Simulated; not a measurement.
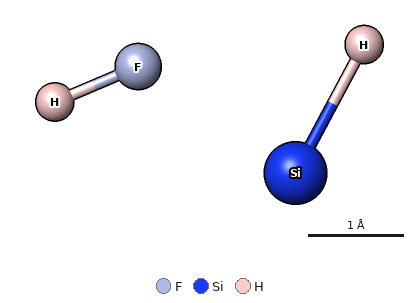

The structure as given in the input (ball-and-stick view, seen on its broad side). Bond lengths as drawn: F–H 0.96 Å and H–Si 1.53 Å.

Geometry relaxation, with input and output: SiH2F (charge +1)

System: SiH2F, charge +1.
Method: RKS PBE0-D4/def2-TZVP.

Figures and captions count atoms from 1; the log counts them from 0 in places.

Input:
```yaml
crystal:
  periodic: [false, false, false]
  atoms:
    - {symbol: F, position_ang: [-0.287080, -0.611375, 0.352651]}
    - {symbol: Si, position_ang: [0.999379, 0.696195, -0.474469]}
    - {symbol: H, position_ang: [-0.262573, 1.517211, -0.769175]}
    - {symbol: H, position_ang: [-0.011209, -1.435540, 0.756228]}
basis:
  gaussian: {orbitals: def2-TZVP}
total_charge: 1
hamiltonian: {xc: pbe0, dispersion: d4}
relax: {f_tol: 0.005, max_steps: 200}
```

Command:
```bash
dft run in.yaml --threads 2 --pin off --events-out ev --progress --plain --max-ram 4352MiB
```

Output:
```
Functional definition: PBE0
  name "PBE0"
  cite "Adamo & Barone, J. Chem. Phys. 110, 6158 (1999) doi:10.1063/1.478522"
  cite "Perdew, Burke & Ernzerhof, Phys. Rev. Lett. 77, 3865 (1996) doi:10.1103/PhysRevLett.77.3865"
  parent pbe
  parameter a = 0.25
  parameter kappa = 0.804
  parameter beta = 0.06672455060314922
  exchange = (1 - a)*pbe_x(kappa = kappa, mu = beta*pi^2/3) + a*exact_x
  correlation = pbe_c(beta = beta)
512 factors; their error is unknown
mean field evaluation 1: about -10602.6483 eV, gradient 8.3e1 eV
mean field evaluation 2: about -10543.5472 eV, gradient 1.9e2 eV
mean field evaluation 4: about -10612.4308 eV, gradient 3.5e0 eV
mean field evaluation 8: about -10612.4496 eV, gradient 1.5e-2 eV
mean field evaluation 16: about -10612.4922 eV, gradient 2.4e-5 eV
mean field -10612.49217637 eV, -390.0018940761 hartree, gradient 2.4e-5 eV, S^2 0.000000; 0 other end points of the search recorded, 0 dependent functions left out
the calculation of the forces begins
reference -10612.49219796 eV, -390.0018948694 hartree; 12, 12 occupied and 68, 68 virtual orbitals, 512 factors
relax step   1: F+E_penalty+E_count = -10612.51433665 eV  Δ(F+E_penalty+E_count) = +0.000e0 eV  max|allowed force component| = 6.859e-1 eV/Å  Δτ_max = 0.0000 Å  (24 SCF iters, accepted)
these checks for a lower state are left out or cut short: starts, cluster_reference, orbital_swaps, neighbouring_geometries, increment
512 factors; their error is unknown
mean field -10612.50318936 eV, -390.0022987959 hartree, gradient 2.2e-5 eV, S^2 0.000000; 0 other end points of the search recorded, 0 dependent functions left out
the calculation of the forces begins
reference -10612.50321089 eV, -390.0022995872 hartree; 12, 12 occupied and 68, 68 virtual orbitals, 512 factors
relax step   2: F+E_penalty+E_count = -10612.52535216 eV  Δ(F+E_penalty+E_count) = -1.102e-2 eV  max|allowed force component| = 2.043e-1 eV/Å  Δτ_max = 0.0239 Å  (26 SCF iters, accepted)
these checks for a lower state are left out or cut short: starts, cluster_reference, orbital_swaps, neighbouring_geometries, increment
512 factors; their error is unknown
mean field -10612.50431729 eV, -390.0023402465 hartree, gradient 2.3e-5 eV, S^2 0.000000; 0 other end points of the search recorded, 0 dependent functions left out
the calculation of the forces begins
reference -10612.50433880 eV, -390.0023410372 hartree; 12, 12 occupied and 68, 68 virtual orbitals, 512 factors
relax step   3: F+E_penalty+E_count = -10612.52647295 eV  Δ(F+E_penalty+E_count) = -1.121e-3 eV  max|allowed force component| = 3.439e-2 eV/Å  Δτ_max = 0.0052 Å  (28 SCF iters, accepted)
these checks for a lower state are left out or cut short: starts, cluster_reference, orbital_swaps, neighbouring_geometries, increment
512 factors; their error is unknown
mean field evaluation 32: about -10612.4620 eV, gradient 2.3e-4 eV
mean field -10612.50441786 eV, -390.0023439426 hartree, gradient 2.3e-5 eV, S^2 0.000000; 0 other end points of the search recorded, 0 dependent functions left out
the calculation of the forces begins
reference -10612.50443937 eV, -390.0023447331 hartree; 12, 12 occupied and 68, 68 virtual orbitals, 512 factors
relax step   4: F+E_penalty+E_count = -10612.52657547 eV  Δ(F+E_penalty+E_count) = -1.025e-4 eV  max|allowed force component| = 1.947e-2 eV/Å  Δτ_max = 0.0051 Å  (28 SCF iters, accepted)
these checks for a lower state are left out or cut short: starts, cluster_reference, orbital_swaps, neighbouring_geometries, increment
512 factors; their error is unknown
mean field -10612.50447148 eV, -390.0023459131 hartree, gradient 2.3e-5 eV, S^2 0.000000; 0 other end points of the search recorded, 0 dependent functions left out
the calculation of the forces begins
reference -10612.50449300 eV, -390.0023467037 hartree; 12, 12 occupied and 68, 68 virtual orbitals, 512 factors
relax step   5: F+E_penalty+E_count = -10612.52662343 eV  Δ(F+E_penalty+E_count) = -4.796e-5 eV  max|allowed force component| = 4.010e-3 eV/Å  Δτ_max = 0.0046 Å  (28 SCF iters, accepted)
```

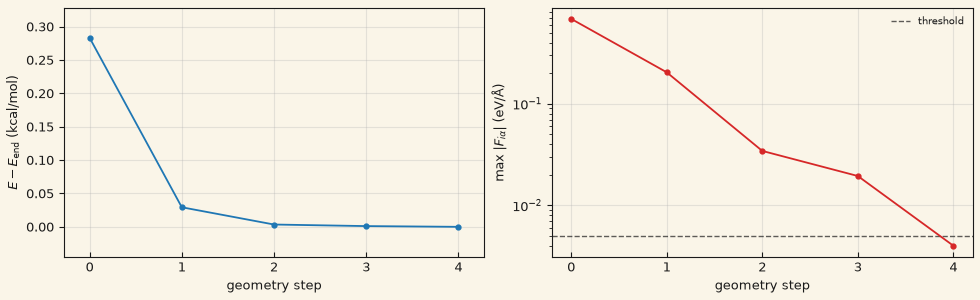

Progress of the relaxation, step by step (the first geometry is step 0 here and step 1 in the log).

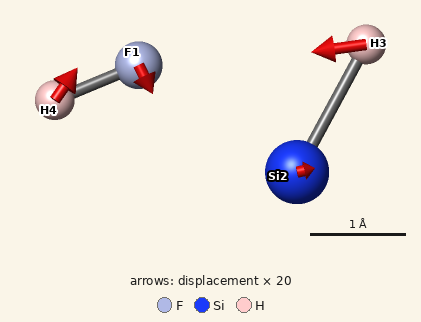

The starting structure with the displacements as red arrows, magnified 20 times (ball-and-stick view, seen at a tilt). The two geometries are laid on each other by the best rigid fit. Over 4 geometry steps the energy falls by 0.28 kcal/mol. Largest force component: 0.69 eV/Å at the start, 0.004 eV/Å at the end. H3 moves most after the best rigid fit: 0.029 Å. Largest moves by element: H 0.029 Å, F 0.017 Å, Si 0.010 Å. Among the contacts that change: Si2–H3 1.534 → 1.511 Å, F1–H4 0.958 → 0.942 Å. (Atoms are counted from 1 in the order of the input.)

```
512 factors; their error is unknown
mean field -10612.50447148 eV, -390.0023459131 hartree, gradient 5.3e-5 eV, S^2 0.000000; 1 other end points of the search recorded, 0 dependent functions left out
the calculation of the forces begins
reference -10612.50449300 eV, -390.0023467037 hartree; 12, 12 occupied and 68, 68 virtual orbitals, 512 factors
Total energy: -10612.52664494 eV, -390.0031607728 hartree
Atom 0 at    -0.271274    -0.606816     0.348615 Å, force    -0.004010     0.000511     0.000172 eV/Å
Atom 1 at     0.998378     0.704694    -0.478816 Å, force     0.003947    -0.001733     0.000484 eV/Å
Atom 2 at    -0.261206     1.491229    -0.755692 Å, force    -0.002363    -0.000603     0.000571 eV/Å
Atom 3 at    -0.027382    -1.422616     0.751127 Å, force     0.002426     0.001825    -0.001227 eV/Å
Dipole moment:     0.186950    -0.163659     0.065770 e Å
```

Trajectory as extended XYZ (Å, eV, eV/Å), 5 frames, from step=1 to step=5:
```
4
Properties=species:S:1:pos:R:3:forces:R:3 step=1 energy=-10612.51434
F    -0.2871   -0.6114    0.3527    0.3074  -0.6418   0.3043
Si    0.9994    0.6962   -0.4745   -0.3241   0.1702  -0.0543
H    -0.2626    1.5172   -0.7692    0.2847  -0.2143   0.0818
H    -0.0112   -1.4355    0.7562   -0.2679   0.6859  -0.3318
4
Properties=species:S:1:pos:R:3:forces:R:3 step=2 energy=-10612.52535
F    -0.2826   -0.6070    0.3500    0.1280  -0.1964   0.0894
Si    0.9990    0.7003   -0.4766   -0.1099   0.0385  -0.0083
H    -0.2606    1.4960   -0.7583    0.0793  -0.0463   0.0158
H    -0.0173   -1.4228    0.7501   -0.0974   0.2043  -0.0968
4
Properties=species:S:1:pos:R:3:forces:R:3 step=3 energy=-10612.52647
F    -0.2777   -0.6088    0.3503    0.0143   0.0344  -0.0196
Si    0.9958    0.7022   -0.4773    0.0083  -0.0083   0.0035
H    -0.2586    1.4946   -0.7577   -0.0158  -0.0016   0.0025
H    -0.0210   -1.4215    0.7499   -0.0068  -0.0245   0.0136
4
Properties=species:S:1:pos:R:3:forces:R:3 step=4 energy=-10612.52657
F    -0.2755   -0.6066    0.3490    0.0133   0.0184  -0.0111
Si    0.9982    0.7031   -0.4779   -0.0061  -0.0040   0.0028
H    -0.2604    1.4904   -0.7554   -0.0026   0.0050  -0.0024
H    -0.0237   -1.4204    0.7496   -0.0045  -0.0195   0.0107
4
Properties=species:S:1:pos:R:3:forces:R:3 step=5 energy=-10612.52662
F    -0.2713   -0.6068    0.3486   -0.0040   0.0005   0.0002
Si    0.9984    0.7047   -0.4788    0.0039  -0.0017   0.0005
H    -0.2612    1.4912   -0.7557   -0.0024  -0.0006   0.0006
H    -0.0274   -1.4226    0.7511    0.0024   0.0018  -0.0012
```

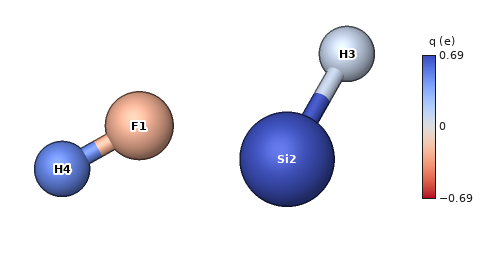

Mulliken charges, as the colour of each atom (ball-and-stick view, seen at an oblique angle; atoms are numbered from 1 in the order of the input). By element: F −0.24, Si +0.66 and H +0.09 to +0.49 e.

Results in brief:

- outcome: converged
- total energy: −10612.5266 eV
- mean-field energy: −10612.5045 eV
- dispersion energy: −0.0222 eV
- SCF solution under orbital rotations: stable
- largest force (length of the vector) at the end: 0.004 eV/Å
- hardware: 2 threads of Arm Neoverse V2, 23 GiB of memory available, shared host
- wall time: 3.2 s (CPU time 6 s)
- peak memory: 0.12 GiB
